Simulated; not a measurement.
# RbH: photoexcited carriers and the lattice, part 2 of 3

Wanted: the softening of RbH under strong photoexcitation. The cell was relaxed beforehand at this level; its volume lies 11.9 % under that of the starting entry.

DFT LDA, scalar-relativistic, plane waves, PAW.

So far. Step 3 (Ground state, excited electrons 0 e/cell): At this level the gap is 2.43 eV on the k-mesh of the self-consistent run, which can miss the band edges. The relaxed cell has a = 5.786 Å (conventional setting).

The database entry behind the starting cell differs from later determinations by our own check (0.1 to 0.3 % short, probably kX units), so it need not match the best structure at ambient conditions.

## (4) Phonons, excited electrons 0 e/cell

The force constants come from forces on displaced atoms.

Contents of input.yaml:

```yaml
crystal:
  lattice:
    - [0.0, 2.8931946418, 2.8931946418]
    - [2.8931946418, 0.0, 2.8931946418]
    - [2.8931946418, 2.8931946418, 0.0]
  atoms:
    - { symbol: Rb, position: [0.0, 0.0, 0.0] }
    - { symbol: H, position: [0.5, 0.5, 0.5] }
kpoints:
  mp_grid: { grid: [10, 10, 10] }
hamiltonian:
  xc: lda
scf:
  occupations: { method: fermi_dirac, width: 0.026 }
  n_extra_bands: 8
output:
  eigenvalues: true
phonons:
  method: fd
  supercell: [2, 2, 2]
  temperatures: { t_max: 1000, t_step: 50 }
  qpath:
    path:
      - [[0.0, 0.0, 0.0], [0.5, 0.0, 0.5], [0.625, 0.25, 0.625]]
      - [[0.375, 0.375, 0.75], [0.0, 0.0, 0.0], [0.5, 0.5, 0.5], [0.5, 0.25, 0.75], [0.5, 0.0, 0.5]]
    npoints: 10
```

Command:

```console
$ dft run input.yaml --threads 4 --pin off --max-ram 8192MiB --backend cpu --events-out ev --progress --plain --runs-dir out
```

Numbers of over 12 decimals in the logs are rounded to 6 here.

Output:

```text
[...]
Crystal: 16 atoms, lattice volume = 387.483 Å³
Basis set: ecut = 420 eV, 7631 PW (Γ)
Bands: 104, of which v1, the nominal top of the filled ones, is band 40 counted from 1 (39 counted from 0)
Symmetry: 384 space group operations
k-points: 10 of 125
[...]
SCF iter   1: F=—  HF=-25494.280369 eV  |F-HF|=—  |Δ(HF+E_count)|=         —  Δρ=1.29e-7  dr2=1.95e-11  ethr=1.00e-12  ⟨swp⟩=3.0  Hψ=2151  notcnv=0  defer=2
[...]
SCF iter   2: F=-25494.280369 eV  HF=-25494.280369 eV  |F-HF|=7.28e-12  |Δ(HF+E_count)|=  3.64e-12  Δρ=6.43e-8  dr2=4.41e-12  ethr=1.00e-12  ⟨swp⟩=3.6  Hψ=1936  notcnv=0
SCF 1 converged in 2 iterations: F = -25494.280369 eV  dr2 = 4.41e-12
[...]
Crystal: 2 atoms, lattice volume = 48.435 Å³
Basis set: ecut = 420 eV, 941 PW (Γ), exchange–correlation on 60×60×60 points (8 copies of the dense FFT grid, shifted against one another)
Bands: 13, of which v1, the nominal top of the filled ones, is band 5 counted from 1 (4 counted from 0)
Symmetry: 48 space group operations
k-points: 47 of 1000
[...]
SCF iter   1: F=—  HF=-3186.785046 eV  |F-HF|=—  |Δ(HF+E_count)|=         —  Δρ=5.28e-7  dr2=5.05e-11  ethr=4.60e-7  ⟨swp⟩=3.2  Hψ=6246  notcnv=0
eigensolver tolerance schedule: the retry pair's looser diagonalisation over-reported the residual by 911523.55 of it (diagonalisation noise at an unbounded share of the residual, at the tolerance the schedule requests for it); recorded, not acted on — ethr = c·dr2/N_el stays at c = 1.0e-1
[...]
SCF iter   2: F=-3186.785046 eV  HF=-3186.785046 eV  |F-HF|=7.28e-12  |Δ(HF+E_count)|=   4.29e-9  Δρ=2.87e-7  dr2=2.10e-11  ethr=1.00e-12  ⟨swp⟩=7.5  Hψ=2878  notcnv=0
SCF 2 converged in 2 iterations: F = -3186.785046 eV  dr2 = 2.10e-11
[...]
k-points: 102 of 1000 (irreducible under 8 space group operations, time reversal used)
[...]
SCF iter   3: F=-3186.785046 eV  HF=-3186.785046 eV  |F-HF|=1.77e-11  |Δ(HF+E_count)|=  2.05e-11  Δρ=3.04e-7  dr2=3.39e-11  ethr=1.00e-12  ⟨swp⟩=1.0  Hψ=2854  notcnv=0
SCF 3 converged in 3 iterations: F = -3186.785046 eV  dr2 = 3.39e-11
NSCF: frozen V_eff on 2 k-points
DFPT response loops at Γ: preconditioner auto → none (the input reference at scf.mixing.eps_inf says where Resta's filter doesn't serve); β = 0.50; Broyden in place of MSR1
Symmetry: 8 space group operations
k-points: 18 of 125 (time reversal used)
[...]
SCF iter   6: F=-25494.280364 eV  HF=-25494.280364 eV  |F-HF|=0.00e0  |Δ(HF+E_count)|=  1.46e-11  Δρ=7.16e-9  dr2=4.33e-13  ethr=1.00e-12  ⟨swp⟩=5.0  Hψ=4456  notcnv=0
SCF 4 converged in 6 iterations: F = -25494.280364 eV  dr2 = 4.33e-13
[...]
SCF iter   6: F=-25494.280365 eV  HF=-25494.280365 eV  |F-HF|=1.46e-11  |Δ(HF+E_count)|=  3.64e-12  Δρ=2.53e-8  dr2=1.77e-12  ethr=1.00e-12  ⟨swp⟩=5.7  Hψ=4852  notcnv=0
SCF 5 converged in 6 iterations: F = -25494.280365 eV  dr2 = 1.77e-12
[...]
SCF converged after 2 iterations
Free energy (F): -25494.280369 eV
[...]
Internal energy: -25494.280369 eV  (E = F + TS)
E sigma→0 (E₀):  -25494.280369 eV
Fermi energy:    4.101343 eV
[...]
--- Band table (eV; the first three rows and the last of 10) ---
  k-point 0: bands = [... 36 lower, 2.8877, 2.8877, 2.8877, 2.8877, 5.3135, 5.3135, 5.3135, 5.3135, ... 60 higher]
  k-point 1: bands = [... 36 lower, 2.5605, 2.7656, 2.7656, 2.7656, 5.5646, 5.5646, 5.5646, 5.7314, ... 60 higher]
  k-point 2: bands = [... 36 lower, 2.1474, 2.4747, 2.4747, 2.4747, 6.2154, 6.2154, 6.2154, 6.6766, ... 60 higher]
  k-point 9: bands = [... 36 lower, 2.2918, 2.3296, 2.4681, 2.4681, 6.5471, 6.5471, 6.8770, 6.8770, ... 60 higher]
--- Phonons: 2 displaced members + reference (amplitude 0.0025 Å, Σ member SCF iterations 12) ---
  symmetry images taken by strict's conditions (phonons.symmetry_images: auto; settled by no image being taken that strict refuses); asymmetry of the core-correction force 4.2e-15 eV/Å at the most on a site, 3.0e-14 eV/Å summed over every site of the supercell
  ASR residual: 3.678e-5 → 0.000e0 eV/Å²; symmetrization residual: 4.326e-5 eV/Å²
  largest component of a force at the reference: 1.3e-29 eV/Å
  ASR residual per site (eV/Å²): 2.53e-5 3.68e-5
  Γ frequencies (cm⁻¹): 0.00 0.00 0.00 481.99 481.99 481.99
  Unit cell's response to a homogeneous field, on a k mesh of 10×10×10: 1 representative field direction (Σ response iterations 6)
  ε∞ (high-frequency dielectric tensor):
        3.136740     0.000000    -0.000000
        0.000000     3.136740     0.000000
        0.000000     0.000000     3.136740
  ε⁰ (static dielectric tensor): not given — the deck does not say what the cell's rigid motions are, and on a molecule in a box or a wire the rigid rotations would enter the sum over the modes at Γ. For a crystal or a slab, whose only rigid motions are the translations, set phonons.rigid_motions: translations.
  Born effective charges Z* (e; rows j = field, columns β = displacement):
    site 0:
         1.03092   -0.00000   -0.00000
         0.00000    1.03092    0.00000
         0.00000   -0.00000    1.03092
    site 1:
        -1.03092    0.00000    0.00000
        -0.00000   -1.03092   -0.00000
         0.00000    0.00000   -1.03092
  Z* charge neutrality: 4.197e-6 e pre-enforcement
  k-mesh period / interband length: 40.9 Å / 1.76 Å = 23.26 at k = (0.0000, 0.0000, -0.5000), direct gap 2.426 eV — 14 or more, which is no proof of convergence
  optical modes at Γ without the LO–TO term, one row a degenerate level:
      ω (cm⁻¹)  modes    IR ((D/Å)²/amu)
        481.99      3            73.8358
  optical modes at Γ + LO–TO along q̂ = [1.0000, 0.0000, 0.0000]:
      ω (cm⁻¹)  modes    IR ((D/Å)²/amu)
        481.99      2            49.2238
        760.15      1            24.6119
  optical modes at Γ + LO–TO along q̂ = [0.0000, 1.0000, 0.0000]:
      ω (cm⁻¹)  modes    IR ((D/Å)²/amu)
        481.99      2            49.2238
        760.15      1            24.6119
  optical modes at Γ + LO–TO along q̂ = [0.0000, 0.0000, 1.0000]:
      ω (cm⁻¹)  modes    IR ((D/Å)²/amu)
        481.99      2            49.2238
        760.15      1            24.6119
  density of states and harmonic sums: on the 18×18×18 q-mesh, interpolated from the force constants of a 2×2×2 supercell (with the dipole–dipole term)
  largest difference from the sums on the solved wave vectors: F 8.26e-2 eV, S 1.16e-4 and C_V 3.17e-5 eV/K
  zero-point energy: 0.122396 eV/cell   skipped modes (ω ≤ 0): 3   left out of the sums: 8.57e-5 of the cell's modes: C_V's classical limit lies that fraction below 3 k_B per atom; for a crystal, a wire or a layer, F and S can be off by more, and a phonons.interpolated_qmesh denser along its periods is the remedy for the sampling
```

Elapsed: 23 s, on 4 threads of Arm Neoverse V1, shared host; peak memory 1.5 GiB.

Numbers from this step:

```yaml
free_energy: -25494.2804 eV
supercell_atoms: 16
gamma_frequencies: 0, 0, 0, 482.0, 482.0, 482.0 cm⁻¹ (negative: imaginary), no LO-TO term
eps_static_absent: rigid_motions_undeclared
lowest_on_path: 0 cm⁻¹
zero_point_energy: 0.1224 eV/cell
point_group: m-3m
unstable_on_mesh: no
share_imaginary: 0
highest_frequency: 760.1 cm⁻¹
mean_frequency: 329.1 cm⁻¹
phonon_gap: 95, 482 cm⁻¹, widest gap in the spectrum
debye_temperature_moment2: 791 K, from the second moment of the spectrum
log_mean_frequency: 191.2 cm⁻¹
```

LO-TO term included. The phonon branches at the labelled points (cm⁻¹):

```
    point  branch 1  branch 2  branch 3  branch 4  branch 5  branch 6
        Γ         0         0         0       482       482       760
        X        51        51        92       526       526       609
        U        56        74        83       533       599       604
jump to K        56        74        83       533       599       604
        Γ         0         0         0       482       482       760
        L        57        57        95       556       556       759
        W        67        75        75       564       586       586
        X        51        51        92       526       526       609
```

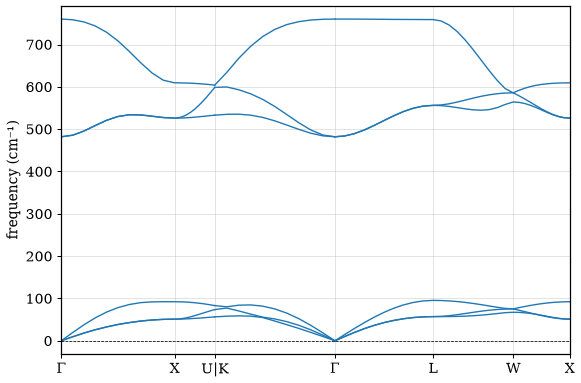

Phonon branches along the path.

The phonon density of states has structure finer than the step of the table below, so its rows give means over 50 cm⁻¹, whole bins alone (the curve runs from 5 to 765 cm⁻¹). Peaks (cm⁻¹: height): 55.0: 0.0955, 85.0: 0.0681, 535.0: 0.0503.

Tetrahedra on 18 18 18, mean over bins of 10 cm⁻¹. Phonon density of states against wavenumber; means over each step:

```
wavenumber (cm⁻¹)  phonon density of states (1/cm⁻¹/cell)
               50                                  0.0409
              100                                  0.0183
              150                                       0
              200                                       0
              250                                       0
              300                                       0
              350                                       0
              400                                       0
              450                                       0
              500                                 0.00465
              550                                  0.0308
              600                                 0.00725
              650                                 0.00517
              700                                 0.00625
```

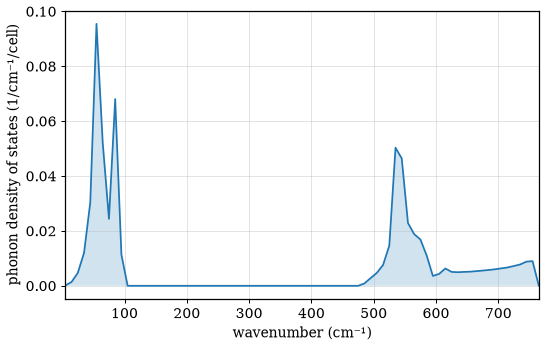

Phonon density of states against wavenumber.

## (5) Self-consistent run, excited carriers

input.yaml, the sections that differ from step 4:

```yaml
scf:
  occupations: { method: fermi_dirac, width: 0.026, conduction_electrons: 0.04 }
  n_extra_bands: 8
output:
  forces: true
  stress: true
  eigenvalues: true
  populations: true
# crystal, kpoints, hamiltonian: as in step 4
# phonons: removed
```

Output:

```text
[...]
Crystal: 2 atoms, lattice volume = 48.435 Å³
Basis set: ecut = 420 eV, 941 PW (Γ)
Bands: 14, of which v1, the nominal top of the filled ones, is band 5 counted from 1 (4 counted from 0)
Symmetry: 48 space group operations
[...]
k-points: 47 of 1000
[...]
k-point 1: bands = [... 1 lower, -7.1246, -7.0501, -7.0501, 0.7010, 9.0112, 9.6184, 9.6184, 9.7826, ... 5 higher]
  k-point 2: bands = [... 1 lower, -7.3292, -7.0709, -7.0709, 1.1863, 7.8300, 9.6395, 9.6395, 9.7821, ... 5 higher]
  k-point 46: bands = [... 1 lower, -7.5562, -7.4304, -7.3174, 2.1437, 7.3561, 7.7866, 9.1583, 12.8673, ... 5 higher]
--- Löwdin populations: 2 sites ---
  site symbol       q [e]
     0     Rb      8.3932
     1      H      1.5429
  spilling = 0.006384 (of n_electrons = 10.000000)
[key lines of the parts left out:]
SCF converged after 6 iterations
Free energy (F): -3186.676654 eV
Fermi energy:    4.125388 (holes 2.684959, electrons 5.565817) eV
P = ⅓ Tr σ = -0.0839 GPa (-0.839 kbar)
```

Wall time 0.66 s (4 threads); peak memory 0.27 GiB; 2 s of CPU time.

## (6) Phonons, excited electrons 0.04 e/cell

input.yaml, the sections that differ from step 5:

```yaml
output:
  eigenvalues: true
phonons:
  method: fd
  supercell: [2, 2, 2]
  temperatures: { t_max: 1000, t_step: 50 }
  qpath:
    path:
      - [[0.0, 0.0, 0.0], [0.5, 0.0, 0.5], [0.625, 0.25, 0.625]]
      - [[0.375, 0.375, 0.75], [0.0, 0.0, 0.0], [0.5, 0.5, 0.5], [0.5, 0.25, 0.75], [0.5, 0.0, 0.5]]
    npoints: 10
# crystal, kpoints, hamiltonian, scf: as in step 5
```

Output:

```text
[...]
Crystal: 2 atoms, lattice volume = 48.435 Å³
Basis set: ecut = 420 eV, 941 PW (Γ)
Bands: 14, of which v1, the nominal top of the filled ones, is band 5 counted from 1 (4 counted from 0)
Symmetry: 48 space group operations
k-points: 47 of 1000
[...]
SCF iter   1: F=—  HF=-3187.056924 eV  |F-HF|=—  |Δ(HF+E_count)|=         —  Δρ=3.55e-2  dr2=1.02e0  ethr=3.10e-3  ⟨swp⟩=7.5  Hψ=4355  notcnv=0
[...]
k-point 9: bands = [... 1 lower, -23.1908, -23.1908, -23.1841, -23.1660, -23.1660, -23.1619, -23.1592, -7.6216, ... 103 higher]
[...]
ASR residual: 1.558e-6 → 0.000e0 eV/Å²; symmetrization residual: 3.084e-5 eV/Å²
  largest component of a force at the reference: 1.8e-29 eV/Å
  ASR residual per site (eV/Å²): 1.56e-6 1.51e-6
  Γ frequencies (cm⁻¹): 0.00 0.00 0.00 497.00 497.00 497.00
[...]
[key lines of the parts left out:]
SCF converged after 2 iterations
Free energy (F): -25493.413230 eV
Fermi energy:    4.125451 (holes 2.685002, electrons 5.565900) eV
```

The job ended after 22 s (4 threads; peak memory 1.5 GiB; 88 s of CPU time).

## (7) Self-consistent run, excited carriers

input.yaml, the sections that differ from step 6:

```yaml
scf:
  occupations: { method: fermi_dirac, width: 0.026, conduction_electrons: 0.12 }
  n_extra_bands: 8
output:
  forces: true
  stress: true
  eigenvalues: true
  populations: true
# crystal, kpoints, hamiltonian: as in step 6
# phonons: removed
```

Output:

```text
[...]
Crystal: 2 atoms, lattice volume = 48.435 Å³
Basis set: ecut = 420 eV, 941 PW (Γ)
Bands: 14, of which v1, the nominal top of the filled ones, is band 5 counted from 1 (4 counted from 0)
Symmetry: 48 space group operations
[...]
k-points: 47 of 1000
[...]
k-point 1: bands = [... 1 lower, -7.1042, -7.0289, -7.0289, 0.6006, 8.9799, 9.6181, 9.6181, 9.6876, ... 5 higher]
  k-point 2: bands = [... 1 lower, -7.3108, -7.0497, -7.0497, 1.0814, 7.7832, 9.6342, 9.6342, 9.7131, ... 5 higher]
  k-point 46: bands = [... 1 lower, -7.5375, -7.4110, -7.2983, 2.0074, 7.3383, 7.7639, 9.1335, 12.8441, ... 5 higher]
--- Löwdin populations: 2 sites ---
  site symbol       q [e]
     0     Rb      8.4276
     1      H      1.4920
  spilling = 0.008040 (of n_electrons = 10.000000)
[key lines of the parts left out:]
SCF converged after 6 iterations
Free energy (F): -3186.430007 eV
Fermi energy:    4.105113 (holes 2.449568, electrons 5.760658) eV
P = ⅓ Tr σ = -0.1619 GPa (-1.619 kbar)
```

Wall time 0.67 s (4 threads); peak memory 0.27 GiB.

## (8) Phonons, excited electrons 0.12 e/cell

input.yaml, the sections that differ from step 7:

```yaml
output:
  eigenvalues: true
phonons:
  method: fd
  supercell: [2, 2, 2]
  temperatures: { t_max: 1000, t_step: 50 }
  qpath:
    path:
      - [[0.0, 0.0, 0.0], [0.5, 0.0, 0.5], [0.625, 0.25, 0.625]]
      - [[0.375, 0.375, 0.75], [0.0, 0.0, 0.0], [0.5, 0.5, 0.5], [0.5, 0.25, 0.75], [0.5, 0.0, 0.5]]
    npoints: 10
# crystal, kpoints, hamiltonian, scf: as in step 7
```

Output:

```text
[...]
Crystal: 2 atoms, lattice volume = 48.435 Å³
Basis set: ecut = 420 eV, 941 PW (Γ)
Bands: 14, of which v1, the nominal top of the filled ones, is band 5 counted from 1 (4 counted from 0)
Symmetry: 48 space group operations
k-points: 47 of 1000
[...]
SCF iter   1: F=—  HF=-3186.729890 eV  |F-HF|=—  |Δ(HF+E_count)|=         —  Δρ=3.10e-2  dr2=7.91e-1  ethr=3.10e-3  ⟨swp⟩=7.5  Hψ=4355  notcnv=0
[...]
k-point 9: bands = [... 1 lower, -23.1699, -23.1699, -23.1632, -23.1450, -23.1450, -23.1409, -23.1382, -7.6049, ... 103 higher]
[...]
ASR residual: 4.737e-5 → 0.000e0 eV/Å²; symmetrization residual: 6.200e-5 eV/Å²
  largest component of a force at the reference: 2.0e-29 eV/Å
  ASR residual per site (eV/Å²): 4.74e-5 3.72e-5
  Γ frequencies (cm⁻¹): 0.00 0.00 0.00 516.72 516.72 516.72
[...]
[key lines of the parts left out:]
SCF converged after 2 iterations
Free energy (F): -25491.440059 eV
Fermi energy:    4.105223 (holes 2.449714, electrons 5.760731) eV
```

The job ended after 24 s (4 threads; peak memory 1.5 GiB; 92 s of CPU time).

[end of part 2 of 3]

[Launcher and loader lines and one remark on files are left out of these logs.]

[Logs are printed without paths, hosts, clocks, repeated set-up lines and the standing remarks that a program may print on its own settings, such as how far it seeks lower states.]

[Hosts, paths, dates, database ids (printed as entryN), source tags and the programs' standing remarks are cut or masked in the printed files.]
